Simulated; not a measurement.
# As₂ (singlet): PBE, BLYP, r2SCAN, B97M-V, PBE0, B3LYP, wB97M-V, B2PLYP over vertical spin and charge gaps, def2-QZVPP

How well do these functionals follow the top wave-function level for As₂ (singlet) over vertical spin and charge gaps?

Method: def2-QZVPP, all electrons in the functionals, frozen cores in the correlation of double hybrids and RPA; program: unnamed code, Gaussian basis.

Plan: PBE, BLYP, r2SCAN, B97M-V, PBE0, B3LYP, wB97M-V, B2PLYP, at charge 0, singlet; charge 0, triplet; charge 1, doublet (not every functional at every point).

6 further runs of the same task are left out: 1 that didn't finish, 5 set aside as unsound or not needed.

**1. What is computed**

The geometry is a PBE0/def2-TZVP stationary point (not a proven minimum). No spin-orbit coupling is included. The filled d shell of As may be among the frozen orbitals whatever the setting's name suggests; the logs give the count.

2 atoms, charge 0, spin multiplicity 1.

Atoms are counted from 1 here; the program's logs count them from 0.

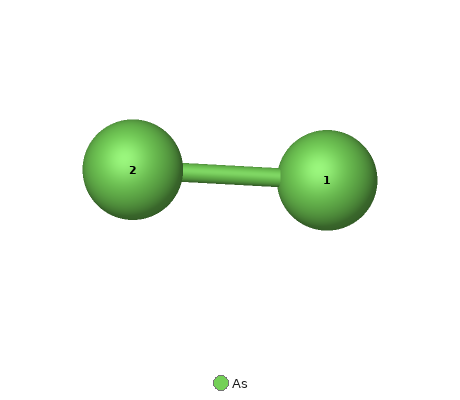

The geometry (arsenic green); atoms are numbered from 1 in the order of the file.

No dispersion term is added; B97M-V, wB97M-V hold VV10 nonlocal correlation. B3LYP takes the VWN-RPA correlation.

The geometry shown and the zero of energy belong to the point charge 0, singlet. The yardstick, RCCSD(T), and other wave-function levels (R restricted, U unrestricted, valence and pair active spaces) come from earlier runs.

**2. PBE, charge 0, singlet**

Contents of in.yaml:

```yaml
crystal:
  periodic: [false, false, false]
  atoms:
    - {symbol: As, position_ang: [0.000000, 0.000000, 0.000000]}
    - {symbol: As, position_ang: [0.000000, 0.000000, 2.089000]}
basis:
  gaussian: {orbitals: "def2-QZVPP.json"}
magnetization: {spin_polarized: true, initial_magnetization: 0}
hamiltonian: {xc: {name: PBE}}
output: {orbitals: {seedname: orbitals}}
```

Started as:

```
$ dft run in.yaml --threads 1 --pin off --events-out ev --progress --plain --max-ram 2393MiB
```

The program printed:

```text
Functional definition: PBE
  name "PBE"
  cite "Perdew, Burke & Ernzerhof, Phys. Rev. Lett. 77, 3865 (1996) doi:10.1103/PhysRevLett.77.3865"
  parent pbe
  parameter kappa = 0.804
  parameter beta = 0.06672455060314922
  exchange = pbe_x(kappa = kappa, mu = beta*pi^2/3)
  correlation = pbe_c(beta = beta)
974 factors; their error is unknown
mean field evaluation 1: about -121666.5869 eV, gradient 1.8e1 eV
mean field evaluation 2: about -121666.4623 eV, gradient 1.9e1 eV
mean field evaluation 4: about -121667.5363 eV, gradient 5.9e-1 eV
mean field evaluation 8: about -121667.5275 eV, gradient 9.3e-2 eV
mean field evaluation 16: about -121667.3510 eV, gradient 1.6e0 eV
mean field -121667.52748966 eV, -4471.1991660330 hartree, gradient 2.5e-5 eV, S^2 0.000000; 1 other end points of the search recorded, 0 dependent functions left out
reference -121667.52751682 eV, -4471.1991670311 hartree; 33, 33 occupied and 145, 145 virtual orbitals, 974 factors
Total energy: -121667.52751682 eV, -4471.1991670311 hartree
```

Run time: 9.5 s. Hardware: 1 thread of Arm Neoverse N1, shared host.

From the report: ⟨S²⟩ of the determinant 0.000 (pure singlet: 0.00).

**3. PBE, charge 0, triplet**

in.yaml: that of step 2 with these lines changed.

```diff
@@ -7,3 +7,3 @@
   gaussian: {orbitals: "def2-QZVPP.json"}
-magnetization: {spin_polarized: true, initial_magnetization: 0}
+magnetization: {spin_polarized: true, initial_magnetization: 2}
 hamiltonian: {xc: {name: PBE}}
```

Same command.

The program printed, cut to the lines that bear on the results:

```text
Functional definition: PBE
  name "PBE"
  cite "Perdew, Burke & Ernzerhof, Phys. Rev. Lett. 77, 3865 (1996) doi:10.1103/PhysRevLett.77.3865"
  parent pbe
[...]
974 factors; their error is unknown
[...]
mean field -121665.08371797 eV, -4471.1093590797 hartree, gradient 4.4e-6 eV, S^2 2.005900; 11 other end points of the search recorded, 0 dependent functions left out
reference -121665.08374689 eV, -4471.1093601425 hartree; 34, 32 occupied and 144, 146 virtual orbitals, 974 factors
Total energy: -121665.08374689 eV, -4471.1093601425 hartree
```

Wall time 71 s (1 thread of Arm Neoverse N1, shared host); peak memory 0.43 GiB.

From the report: ⟨S²⟩ of the determinant 2.006 (pure triplet: 2.00).

From charge 0, singlet: +235.8 kJ/mol.

**4. BLYP, charge 0, singlet**

Contents of in.yaml:

```yaml
crystal:
  periodic: [false, false, false]
  atoms:
    - {symbol: As, position_ang: [0.000000, 0.000000, 0.000000]}
    - {symbol: As, position_ang: [0.000000, 0.000000, 2.089000]}
basis:
  gaussian: {orbitals: "def2-QZVPP.json"}
magnetization: {spin_polarized: true, initial_magnetization: 0}
hamiltonian: {xc: {name: BLYP}}
```

Launched as before.

The program printed:

```text
Functional definition: BLYP
  name "BLYP"
  cite "Becke, Phys. Rev. A 38, 3098 (1988) doi:10.1103/PhysRevA.38.3098"
  cite "Lee, Yang & Parr, Phys. Rev. B 37, 785 (1988) doi:10.1103/PhysRevB.37.785"
  parameter beta = 0.0042
  parameter a = 0.04918
  parameter b = 0.132
  parameter c = 0.2533
  parameter d = 0.349
  exchange = b88_x(beta = beta)
  correlation = lyp_c(a = a, b = b, c = c, d = d)
974 factors; their error is unknown
mean field evaluation 1: about -121687.7245 eV, gradient 1.8e1 eV
mean field evaluation 2: about -121687.5743 eV, gradient 1.9e1 eV
mean field evaluation 4: about -121688.7279 eV, gradient 5.8e-1 eV
mean field evaluation 8: about -121688.7189 eV, gradient 5.8e-3 eV
mean field evaluation 16: about -121687.5593 eV, gradient 5.0e0 eV
mean field -121688.71891268 eV, -4471.9779364648 hartree, gradient 1.9e-5 eV, S^2 0.000000; 1 other end points of the search recorded, 0 dependent functions left out
reference -121688.71913721 eV, -4471.9779447160 hartree; 33, 33 occupied and 145, 145 virtual orbitals, 974 factors
Total energy: -121688.71913721 eV, -4471.9779447160 hartree
```

It took 9.5 s on 1 thread of Arm Neoverse N1, shared host.

From the report: ⟨S²⟩ of the determinant 0.000 (pure singlet: 0.00).

**5. BLYP, charge 0, triplet**

in.yaml: that of step 4 with these lines changed.

```diff
@@ -7,3 +7,3 @@
   gaussian: {orbitals: "def2-QZVPP.json"}
-magnetization: {spin_polarized: true, initial_magnetization: 0}
+magnetization: {spin_polarized: true, initial_magnetization: 2}
 hamiltonian: {xc: {name: BLYP}}
```

Launched as before.

The program printed, cut to the lines that bear on the results:

```text
Functional definition: BLYP
  name "BLYP"
  cite "Becke, Phys. Rev. A 38, 3098 (1988) doi:10.1103/PhysRevA.38.3098"
  cite "Lee, Yang & Parr, Phys. Rev. B 37, 785 (1988) doi:10.1103/PhysRevB.37.785"
[...]
974 factors; their error is unknown
[...]
mean field -121686.18929107 eV, -4471.8849745854 hartree, gradient 6.0e-6 eV, S^2 2.004009; 11 other end points of the search recorded, 0 dependent functions left out
reference -121686.18952435 eV, -4471.8849831580 hartree; 34, 32 occupied and 144, 146 virtual orbitals, 974 factors
Total energy: -121686.18952435 eV, -4471.8849831580 hartree
```

Wall time 80 s (1 thread of Arm Neoverse N1, shared host); peak memory 0.43 GiB.

From the report: ⟨S²⟩ of the determinant 2.004 (pure triplet: 2.00).

From charge 0, singlet: +244.1 kJ/mol.

**6. r2SCAN, charge 0, singlet**

in.yaml: that of step 5 with these lines changed.

```diff
@@ -7,3 +7,3 @@
   gaussian: {orbitals: "def2-QZVPP.json"}
-magnetization: {spin_polarized: true, initial_magnetization: 2}
-hamiltonian: {xc: {name: BLYP}}
+magnetization: {spin_polarized: true, initial_magnetization: 0}
+hamiltonian: {xc: {name: r2SCAN}}
```

Launched as before.

The program printed:

```text
Functional definition: r2SCAN
  name "r2SCAN"
  cite "Furness, Kaplan, Ning, Perdew & Sun, J. Phys. Chem. Lett. 11, 8208 (2020) doi:10.1021/acs.jpclett.0c02405"
  cite "Furness, Kaplan, Ning, Perdew & Sun, J. Phys. Chem. Lett. 11, 9248 (2020) doi:10.1021/acs.jpclett.0c03077"
  parent r2scan
  parameter k0 = 0.174
  parameter k1 = 0.065
  parameter a1 = 4.9479
  exchange = r2scan_x(k0 = k0, k1 = k1, a1 = a1)
  correlation = r2scan_c
974 factors; their error is unknown
mean field evaluation 1: about -121684.2311 eV, gradient 1.4e1 eV
mean field evaluation 2: about -121684.2614 eV, gradient 1.5e1 eV
mean field evaluation 4: about -121684.9382 eV, gradient 5.0e-1 eV
mean field evaluation 8: about -121684.9302 eV, gradient 4.5e-3 eV
mean field evaluation 16: about -121684.9056 eV, gradient 4.9e-1 eV
mean field -121684.93018495 eV, -4471.8387032887 hartree, gradient 1.3e-5 eV, S^2 0.000000; 2 other end points of the search recorded, 0 dependent functions left out
reference -121684.93019703 eV, -4471.8387037327 hartree; 33, 33 occupied and 145, 145 virtual orbitals, 974 factors
Total energy: -121684.93019703 eV, -4471.8387037327 hartree
```

It took 24 s on 1 thread of Arm Neoverse N1, shared host; peak memory 0.26 GiB.

From the report: ⟨S²⟩ of the determinant 0.000 (pure singlet: 0.00).

**7. r2SCAN, charge 0, triplet**

in.yaml: that of step 6 with these lines changed.

```diff
@@ -7,3 +7,3 @@
   gaussian: {orbitals: "def2-QZVPP.json"}
-magnetization: {spin_polarized: true, initial_magnetization: 0}
+magnetization: {spin_polarized: true, initial_magnetization: 2}
 hamiltonian: {xc: {name: r2SCAN}}
```

Launched as before.

The program printed, cut to the lines that bear on the results:

```text
Functional definition: r2SCAN
  name "r2SCAN"
  cite "Furness, Kaplan, Ning, Perdew & Sun, J. Phys. Chem. Lett. 11, 8208 (2020) doi:10.1021/acs.jpclett.0c02405"
  cite "Furness, Kaplan, Ning, Perdew & Sun, J. Phys. Chem. Lett. 11, 9248 (2020) doi:10.1021/acs.jpclett.0c03077"
  parent r2scan
[...]
974 factors; their error is unknown
[...]
mean field -121682.67074904 eV, -4471.7556705508 hartree, gradient 2.2e-5 eV, S^2 2.012467; 11 other end points of the search recorded, 0 dependent functions left out
reference -121682.67076145 eV, -4471.7556710066 hartree; 34, 32 occupied and 144, 146 virtual orbitals, 974 factors
Total energy: -121682.67076145 eV, -4471.7556710066 hartree
```

Run time: 2.4 min. Hardware: 1 thread of Arm Neoverse N1, shared host; peak memory 0.49 GiB.

From the report: ⟨S²⟩ of the determinant 2.012 (pure triplet: 2.00).

From charge 0, singlet: +218.0 kJ/mol.

**8. B97M-V, charge 0, singlet**

in.yaml: that of step 7 with these lines changed.

```diff
@@ -7,3 +7,3 @@
   gaussian: {orbitals: "def2-QZVPP.json"}
-magnetization: {spin_polarized: true, initial_magnetization: 2}
-hamiltonian: {xc: {name: r2SCAN}}
+magnetization: {spin_polarized: true, initial_magnetization: 0}
+hamiltonian: {xc: {name: B97M-V}}
```

Same command.

The program printed, cut to the lines that bear on the results:

```text
Functional definition: B97M-V
  name "B97M-V"
  cite "Mardirossian & Head-Gordon, J. Chem. Phys. 142, 074111 (2015) doi:10.1063/1.4907719"
  cite "Becke, J. Chem. Phys. 107, 8554 (1997) doi:10.1063/1.475007"
  cite "Vydrov & Van Voorhis, J. Chem. Phys. 133, 244103 (2010) doi:10.1063/1.3521275"
  # Of w^i u^j: cxij and so on, Table III.
[...]
  gx(w, u) = cx00 + cx01*u + cx02*u^2 + (cx10 + cx11*u)*w
  gss(w, u) = css00 + css02*u^2 + css10*w + (css32*w^3 + css42*w^4)*u^2
  gos(w, u) = cos00 + cos01*u + cos03*u^3 + cos10*w + cos32*w^3*u^2
[...]
      + integral(e_c_pw_mod_opposite_spin*gos(b97_w_opposite, b97_u_opposite)) + vv10(b, c)
974 factors; their error is unknown
[...]
mean field -121662.63923955 eV, -4471.0195261546 hartree, gradient 4.6e-6 eV, S^2 0.000000; 2 other end points of the search recorded, 0 dependent functions left out
reference -121662.63927957 eV, -4471.0195276253 hartree; 33, 33 occupied and 145, 145 virtual orbitals, 974 factors
Total energy: -121662.63927957 eV, -4471.0195276253 hartree
```

Run time: 45 s. Hardware: 1 thread of Arm Neoverse N1, shared host; peak memory 0.32 GiB.

From the report: ⟨S²⟩ of the determinant 0.000 (pure singlet: 0.00).

**9. B97M-V, charge 0, triplet**

in.yaml: that of step 8 with these lines changed.

```diff
@@ -7,3 +7,3 @@
   gaussian: {orbitals: "def2-QZVPP.json"}
-magnetization: {spin_polarized: true, initial_magnetization: 0}
+magnetization: {spin_polarized: true, initial_magnetization: 2}
 hamiltonian: {xc: {name: B97M-V}}
```

Same command.

The program printed, cut to the lines that bear on the results:

```text
Functional definition: B97M-V
  name "B97M-V"
  cite "Mardirossian & Head-Gordon, J. Chem. Phys. 142, 074111 (2015) doi:10.1063/1.4907719"
  cite "Becke, J. Chem. Phys. 107, 8554 (1997) doi:10.1063/1.475007"
  cite "Vydrov & Van Voorhis, J. Chem. Phys. 133, 244103 (2010) doi:10.1063/1.3521275"
  # Of w^i u^j: cxij and so on, Table III.
[...]
  gx(w, u) = cx00 + cx01*u + cx02*u^2 + (cx10 + cx11*u)*w
  gss(w, u) = css00 + css02*u^2 + css10*w + (css32*w^3 + css42*w^4)*u^2
  gos(w, u) = cos00 + cos01*u + cos03*u^3 + cos10*w + cos32*w^3*u^2
[...]
      + integral(e_c_pw_mod_opposite_spin*gos(b97_w_opposite, b97_u_opposite)) + vv10(b, c)
974 factors; their error is unknown
[...]
mean field -121660.36366355 eV, -4470.9359002790 hartree, gradient 1.5e-5 eV, S^2 2.010140; 12 other end points of the search recorded, 0 dependent functions left out
reference -121660.36370545 eV, -4470.9359018190 hartree; 34, 32 occupied and 144, 146 virtual orbitals, 974 factors
Total energy: -121660.36370545 eV, -4470.9359018190 hartree
```

Run time: 3.7 min. Hardware: 1 thread of Arm Neoverse N1, shared host; peak memory 0.53 GiB.

From the report: ⟨S²⟩ of the determinant 2.010 (pure triplet: 2.00).

From charge 0, singlet: +219.6 kJ/mol.

(Part 1 of 2 ends here.)
